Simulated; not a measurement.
**Run report: FeCo$_{3}$, single-point calculation (part 1 of 2)**

The run: single-point calculation of FeCo$_{3}$ (P4/mmm, 8 atoms in the cell). Method and program: DFT PBEsol, scalar-relativistic, plane waves, PAW, spin-polarised.

The structure derives from a Materials Project entry. It belongs to a series of runs on one base structure; here: antiferromagnetic, doubled cell, propagation vector (0, 0, 1/2). Figures and captions count atoms from 1; the log counts them from 0 in places.

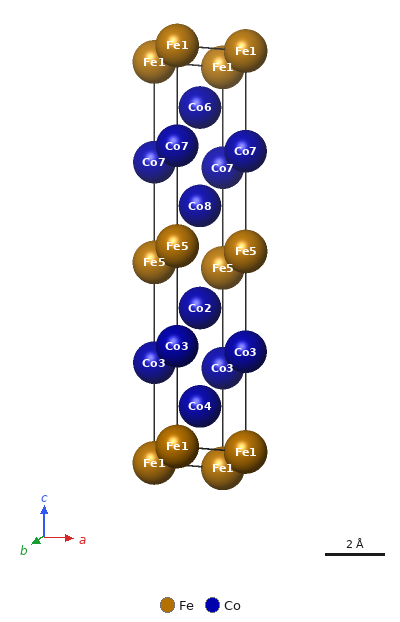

**Figure 1.** The structure (spheres-only view of the cell of the calculation, seen at an oblique angle; atoms are numbered from 1 in the order of the input). An atom can appear more than once, as a periodic image.

Input file
```yaml
crystal:
  lattice:
    - [2.46601, 0.0, 0.0]
    - [0.0, 2.46601, 0.0]
    - [0.0, 0.0, 14.126918]
  atoms:
    - { symbol: Fe, position: [0.0, 0.0, 0.0], spin: 4.0 }
    - { symbol: Co, position: [0.5, 0.5, 0.372702], spin: 3.0 }
    - { symbol: Co, position: [0.0, 0.0, 0.25], spin: 3.0 }
    - { symbol: Co, position: [0.5, 0.5, 0.127298], spin: 3.0 }
    - { symbol: Fe, position: [0.0, 0.0, 0.5], spin: -4.0 }
    - { symbol: Co, position: [0.5, 0.5, 0.872702], spin: -3.0 }
    - { symbol: Co, position: [0.0, 0.0, 0.75], spin: -3.0 }
    - { symbol: Co, position: [0.5, 0.5, 0.627298], spin: -3.0 }
basis:
  ecutwfc: 420
kpoints:
  mp_grid: { grid: [16, 16, 3] }
hamiltonian:
  xc: pbesol
scf:
  occupations: { method: gaussian, width: 0.1 }
  lower_state_search: "off"
output:
  forces: true
  stress: true
  eigenvalues: true
  populations: true
magnetization:
  spin_polarized: true
```

Launched with:
```bash
dft run input.yaml --threads 1 --pin off --max-ram 2560MiB --backend cpu --events-out ev --progress --plain --runs-dir out
```

What the program printed
```
Engine: dft, x86_64-unknown-linux-gnu
Pseudopotentials: kind: paw
Pseudopotential: Fe, paw, valence charge 16, recommended cutoff 420 eV (normal), Fe.paw
Pseudopotential: Co, paw, valence charge 17, recommended cutoff 420 eV (normal), Co.paw
Functional definition: PBEsol
  exchange = pbesol_x
  correlation = pbesol_c
Crystal: 8 atoms, lattice volume = 85.909 Å³
Basis set: ecut = 420 eV, 1631 PW (Γ), exchange–correlation on 36×36×192 points (8 copies of the dense FFT grid, shifted against one another)
Bands: 96, of which v1, the nominal top of the filled ones, is band 67 counted from 1 (66 counted from 0)
Symmetry: 8 space group operations
Space group: P4mm (ITA 99), of the structure as read, at distance tolerance 4.4e-5 Å
Magnetic group: BNS 99.168 (UNI 828), of the structure as read, at distance tolerance 4.4e-5 Å
k-points: 90 of 768 (time reversal used)
Non-local potential: Fe, projectors of the file, l = 0: 3, l = 1: 2, l = 2: 3, l = 3: 1
Non-local potential: Co, projectors of the file, l = 0: 3, l = 1: 2, l = 2: 3, l = 3: 1
PAW form: soft (Blöchl's): semilocal exchange-correlation on the pseudo side does not see the compensation charge
PAW frozen core: Fe, regenerated for the run's functional, and the local potential with it (the file was generated under x = pbe(κ = 0.804, μ = 0.2195149727645171), c = pbe(β = 0.06672455060314922))
PAW frozen core: Co, regenerated for the run's functional, and the local potential with it (the file was generated under x = pbe(κ = 0.804, μ = 0.2195149727645171), c = pbe(β = 0.06672455060314922))
PAW one-centre angular grid: Fe, 590 points (default); XC on 64 Gauss nodes
PAW one-centre angular grid: Co, 590 points (default); XC on 64 Gauss nodes
Initial density: superposition of atomic densities (chi_scale 0.1, normalization cell)
Starting moments: Σ|m| = 26 μB on 8 of 8 sites
Starting magnetic order: antiferromagnet; a translation exchanges its spin sublattices: spin-degenerate at every k-point
Initial wavefunctions: pseudopotential atomic-orbital guess
Functional: x = pbesol(κ = 0.804, μ = 0.12345679012345678), c = pbesol(β = 0.046)
SCF iter   1: F=—  HF=-39453.191846 eV  |F-HF|=—  |Δ(HF+E_count)|=         —  Δρ=1.24e-1 (↑1.24e-1 ↓1.24e-1)  dr2=4.45e0  dr2_m=1.06e1  M=0.000 μB ∫|m|=17.129 μB  β_m=0.30  ethr=3.10e-3  ⟨swp⟩=4.7  Hψ=27907  notcnv=0  defer=594
Mixer restart at iter 1: flushing history
preconditioner: auto → Kerker (q_TF=auto, 2.938 Å⁻¹)  [metal: Δε(μ)=0.004 eV  Ē_g=10.962 eV  σ=0.100 eV  W_gap=0.02  n_scr=40 (ndim 8)  ℏωp=33.5 eV  f_vac=0.000  D(μ)=9.43/eV (n_scr^D=132)]
spin=Collinear: Kerker preconditioning applied to the charge; magnetization (m = ρ↑ − ρ↓) channel mixes plain (no charge-response kernel on spin).
spin-set hold released at iteration 1 (the charge has settled, or the pull on large starting moments outlasts its swing): the magnetisation degrees of freedom join the quasi-Newton model from the next iteration; the mixer history was flushed
SCF iter   2: F=—  HF=-39453.697508 eV  |F-HF|=—  |Δ(HF+E_count)|=   5.06e-1  Δρ=9.37e-2 (↑9.37e-2 ↓9.37e-2)  dr2=2.09e0  dr2_m=6.39e0  M=0.000 μB ∫|m|=16.687 μB  β_m=0.61  ethr=3.10e-3  ⟨swp⟩=2.0  Hψ=10833  notcnv=0  defer=1657
SCF iter   3: F=—  HF=-39455.803357 eV  |F-HF|=—  |Δ(HF+E_count)|=    2.11e0  Δρ=1.28e-1 (↑1.28e-1 ↓1.28e-1)  dr2=4.44e1  dr2_m=4.82e0  M=0.000 μB ∫|m|=15.356 μB  β_m=0.42  ethr=1.56e-3  ⟨swp⟩=3.0  Hψ=11743  notcnv=0  defer=1658  recentre
SCF iter   4: F=—  HF=-39455.290735 eV  |F-HF|=—  |Δ(HF+E_count)|=   5.13e-1  Δρ=7.38e-2 (↑7.38e-2 ↓7.38e-2)  dr2=9.44e0  dr2_m=2.21e0  M=0.000 μB ∫|m|=15.246 μB  β_m=0.46  ethr=1.56e-3  ⟨swp⟩=3.0  Hψ=15767  notcnv=0  defer=1689
SCF iter   5: F=—  HF=-39455.484839 eV  |F-HF|=—  |Δ(HF+E_count)|=   1.94e-1  Δρ=5.66e-2 (↑5.66e-2 ↓5.66e-2)  dr2=1.02e1  dr2_m=4.12e-1  M=0.000 μB ∫|m|=14.085 μB  β_m=0.32  ethr=1.56e-3  ⟨swp⟩=3.3  Hψ=12586  notcnv=0  defer=1690
SCF iter   6: F=—  HF=-39455.097658 eV  |F-HF|=—  |Δ(HF+E_count)|=   3.87e-1  Δρ=1.38e-2 (↑1.38e-2 ↓1.38e-2)  dr2=2.65e-1  dr2_m=8.90e-2  M=0.000 μB ∫|m|=13.864 μB  β_m=0.57  ethr=1.56e-3  ⟨swp⟩=2.1  Hψ=10724  notcnv=0  defer=1705
SCF iter   7: F=—  HF=-39455.150148 eV  |F-HF|=—  |Δ(HF+E_count)|=   5.25e-2  Δρ=2.70e-2 (↑2.70e-2 ↓2.70e-2)  dr2=1.98e0  dr2_m=1.35e-1  M=0.000 μB ∫|m|=13.680 μB  β_m=0.42  ethr=1.98e-4  ⟨swp⟩=2.0  Hψ=10669  notcnv=0  defer=1706  recentre
SCF iter   8: F=—  HF=-39455.086972 eV  |F-HF|=—  |Δ(HF+E_count)|=   6.32e-2  Δρ=7.63e-3 (↑7.63e-3 ↓7.63e-3)  dr2=2.07e-1  dr2_m=1.23e-2  M=0.000 μB ∫|m|=13.463 μB  β_m=0.50  ethr=1.98e-4  ⟨swp⟩=2.0  Hψ=10890  notcnv=0  defer=1704
SCF iter   9: F=—  HF=-39455.088410 eV  |F-HF|=—  |Δ(HF+E_count)|=   1.44e-3  Δρ=3.75e-3 (↑3.75e-3 ↓3.75e-3)  dr2=3.58e-2  dr2_m=4.94e-3  M=0.000 μB ∫|m|=13.540 μB  β_m=0.75  ethr=1.54e-4  ⟨swp⟩=1.1  Hψ=7946  notcnv=0  defer=1704
SCF iter  10: F=—  HF=-39455.090089 eV  |F-HF|=—  |Δ(HF+E_count)|=   1.68e-3  Δρ=1.91e-3 (↑1.91e-3 ↓1.91e-3)  dr2=1.12e-2  dr2_m=1.29e-3  M=0.000 μB ∫|m|=13.570 μB  β_m=0.78  ethr=2.67e-5  ⟨swp⟩=1.0  Hψ=7107  notcnv=0  defer=1704
SCF iter  11: F=—  HF=-39455.090284 eV  |F-HF|=—  |Δ(HF+E_count)|=   1.96e-4  Δρ=1.89e-3 (↑1.89e-3 ↓1.89e-3)  dr2=1.28e-2  dr2_m=3.61e-4  M=0.000 μB ∫|m|=13.538 μB  β_m=0.57  ethr=8.37e-6  ⟨swp⟩=1.4  Hψ=7212  notcnv=0  defer=1704
SCF iter  12: F=—  HF=-39455.089884 eV  |F-HF|=—  |Δ(HF+E_count)|=   4.00e-4  Δρ=3.82e-4 (↑3.82e-4 ↓3.82e-4)  dr2=1.52e-4  dr2_m=7.05e-5  M=0.000 μB ∫|m|=13.543 μB  β_m=0.70  ethr=8.37e-6  ⟨swp⟩=1.1  Hψ=7339  notcnv=0  defer=1697
SCF iter  13: F=—  HF=-39455.089893 eV  |F-HF|=—  |Δ(HF+E_count)|=   8.31e-6  Δρ=2.55e-4 (↑2.55e-4 ↓2.55e-4)  dr2=1.35e-4  dr2_m=2.30e-5  M=0.000 μB ∫|m|=13.535 μB  β_m=0.85  ethr=1.13e-7  ⟨swp⟩=1.7  Hψ=7790  notcnv=0  defer=1692
SCF iter  14: F=—  HF=-39455.089915 eV  |F-HF|=—  |Δ(HF+E_count)|=   2.18e-5  Δρ=4.00e-4 (↑4.00e-4 ↓4.00e-4)  dr2=4.79e-4  dr2_m=2.80e-5  M=0.000 μB ∫|m|=13.534 μB  β_m=0.64  ethr=1.01e-7  ⟨swp⟩=2.1  Hψ=9153  notcnv=0  defer=1692  recentre
SCF iter  15: F=—  HF=-39455.089909 eV  |F-HF|=—  |Δ(HF+E_count)|=   5.50e-6  Δρ=4.04e-4 (↑4.04e-4 ↓4.04e-4)  dr2=3.63e-4  dr2_m=3.47e-5  M=0.000 μB ∫|m|=13.531 μB  β_m=0.43  ethr=1.01e-7  ⟨swp⟩=2.0  Hψ=9199  notcnv=0  defer=1692
SCF iter  16: F=—  HF=-39455.089887 eV  |F-HF|=—  |Δ(HF+E_count)|=   2.15e-5  Δρ=8.37e-5 (↑8.37e-5 ↓8.37e-5)  dr2=1.30e-5  dr2_m=3.03e-6  M=0.000 μB ∫|m|=13.531 μB  β_m=0.58  ethr=1.01e-7  ⟨swp⟩=1.2  Hψ=7028  notcnv=0  defer=1692
SCF iter  17: F=—  HF=-39455.089900 eV  |F-HF|=—  |Δ(HF+E_count)|=   1.30e-5  Δρ=5.36e-5 (↑5.36e-5 ↓5.36e-5)  dr2=6.21e-6  dr2_m=1.06e-6  M=0.000 μB ∫|m|=13.532 μB  β_m=0.79  ethr=9.71e-9  ⟨swp⟩=1.2  Hψ=7513  notcnv=0  defer=1692
SCF iter  18: F=—  HF=-39455.089901 eV  |F-HF|=—  |Δ(HF+E_count)|=   2.36e-7  Δρ=4.26e-5 (↑4.26e-5 ↓4.26e-5)  dr2=5.05e-6  dr2_m=4.23e-7  M=0.000 μB ∫|m|=13.531 μB  β_m=0.66  ethr=4.64e-9  ⟨swp⟩=1.9  Hψ=8270  notcnv=0  defer=1692
SCF iter  19: F=—  HF=-39455.089901 eV  |F-HF|=—  |Δ(HF+E_count)|=   1.57e-7  Δρ=2.70e-5 (↑2.70e-5 ↓2.70e-5)  dr2=1.86e-6  dr2_m=1.59e-7  M=0.000 μB ∫|m|=13.531 μB  β_m=0.54  ethr=3.77e-9  ⟨swp⟩=2.1  Hψ=9476  notcnv=0  defer=1692
SCF iter  20: F=—  HF=-39455.089900 eV  |F-HF|=—  |Δ(HF+E_count)|=   8.55e-8  Δρ=1.21e-5 (↑1.21e-5 ↓1.21e-5)  dr2=4.37e-7  dr2_m=2.64e-8  M=0.000 μB ∫|m|=13.531 μB  β_m=0.50  ethr=1.39e-9  ⟨swp⟩=1.2  Hψ=7127  notcnv=0  defer=1692
SCF iter  21: F=—  HF=-39455.089900 eV  |F-HF|=—  |Δ(HF+E_count)|=   5.30e-9  Δρ=6.57e-6 (↑6.57e-6 ↓6.57e-6)  dr2=1.08e-7  dr2_m=6.42e-9  M=0.000 μB ∫|m|=13.531 μB  β_m=0.75  ethr=3.26e-10  ⟨swp⟩=1.1  Hψ=6969  notcnv=0  defer=1692
SCF iter  22: F=-39455.089900 eV  HF=-39455.089900 eV  |F-HF|=6.62e-8  |Δ(HF+E_count)|=   1.72e-9  Δρ=4.10e-6 (↑4.10e-6 ↓4.10e-6)  dr2=6.73e-8  dr2_m=2.26e-9  M=0.000 μB ∫|m|=13.531 μB  ethr=7.46e-11  ⟨swp⟩=9.9  Hψ=39053  notcnv=0
SCF 1 converged in 22 iterations: F = -39455.089900 eV  dr2 = 6.73e-8
  greatest PAW one-centre occupation: 1.001 electrons in one spin orbital (limit 2), on the Fe atom at site 4 (counted from 0), in its partial waves of l = 1
```

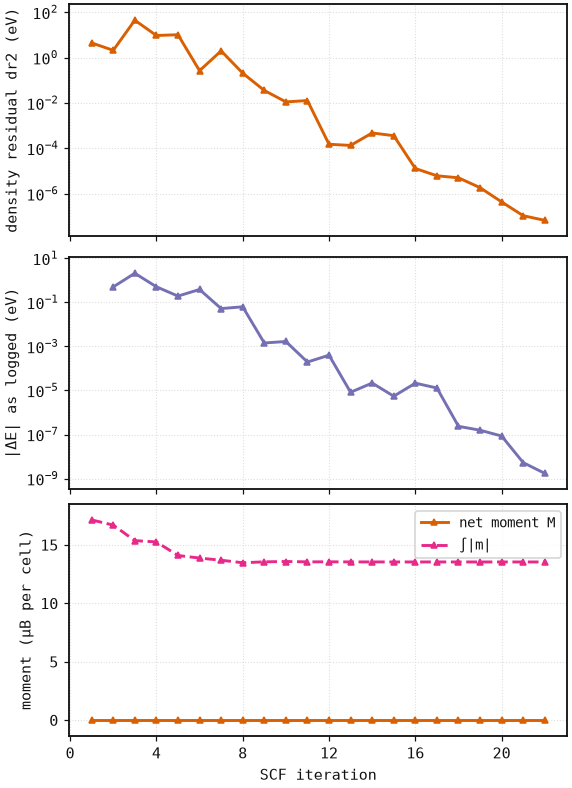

**Figure 2.** Convergence of the self-consistent field: density residual dr2, size of the energy change and magnetic moment against the SCF iteration. The residual falls unevenly and jumps up by a factor of two or more 3 times on the way down. The net moment stays at 0.0 μB per cell.

```
SCF converged after 22 iterations
Magnetization: 0.0000 μB (67.0000 up, 67.0000 down)
Absolute magnetization: 13.5336 μB (∫|ρ↑−ρ↓|, with the PAW one-centre terms)
Spin contamination: 5.9840 ħ² per cell (⟨S²⟩ above its minimum at these occupations)
Per-site moments (μB) at R_I (Å): [(2.125242360033919, 1.0172291249999998), (1.1384845410433777, 1.014220151917746), (1.6443439112199911, 1.014220151917746), (1.6194940689186212, 1.014220151917746), (-2.1252423600339196, 1.0172291249999998), (-1.1384845410433793, 1.0142201519177463), (-1.6443439112199913, 1.0142201519177458), (-1.6194940689186212, 1.0142201519177458)]
Free energy (F): -39455.089900 eV
Harris-Foulkes:  -39455.089900 eV  (|F-HF|=6.62e-8)
Internal energy: -39455.027519 eV  (E = F + TS)
E sigma→0 (E₀):  -39455.058710 eV
Entropy (-TS):   -0.062381 eV (-7.798 meV/atom)
Fermi energy:    19.066982 eV
--- Per-component energies (eV) ---
  E_band       = -1837.068155
  E_kinetic    = 3429.404123
  E_local      = -20964.440192  (includes V_loc(G=0)·N_el)
  E_nonlocal   = 3169.445274
  E_hartree    = 8786.923593
  E_xc         = -1182.791929
  E_vxc        = -1532.678715  (∫ρ·V_xc dr)
  E_paw        = -11562.452336  (= ΣΔE_a)
  E_vpaw       = -3512.655080  (= ΣTr[D̂ρ^β])
  E_aug_tail   = 0.002140  (compensation charges beyond the density's cutoff)
  E_ewald      = -21132.607112
  E_core_change = 1.488919  (= ΣΔE_core)
  E_smearing   = -0.062381  (= −TS)
  E_closure    = -0.000000  (closes the sum)
  Σ components = -39455.089900   (vs F -39455.089900, Δ=0.00e0)
```

Time and hardware: a run of the PBEsol single point behind this (8 atoms in its input) needed 2.1 min on one thread of Intel Xeon Platinum 8259CL (Skylake/Cascade Lake), with a peak memory of 1.1 GiB. The host was shared, so the time is rough. The program was a development build.
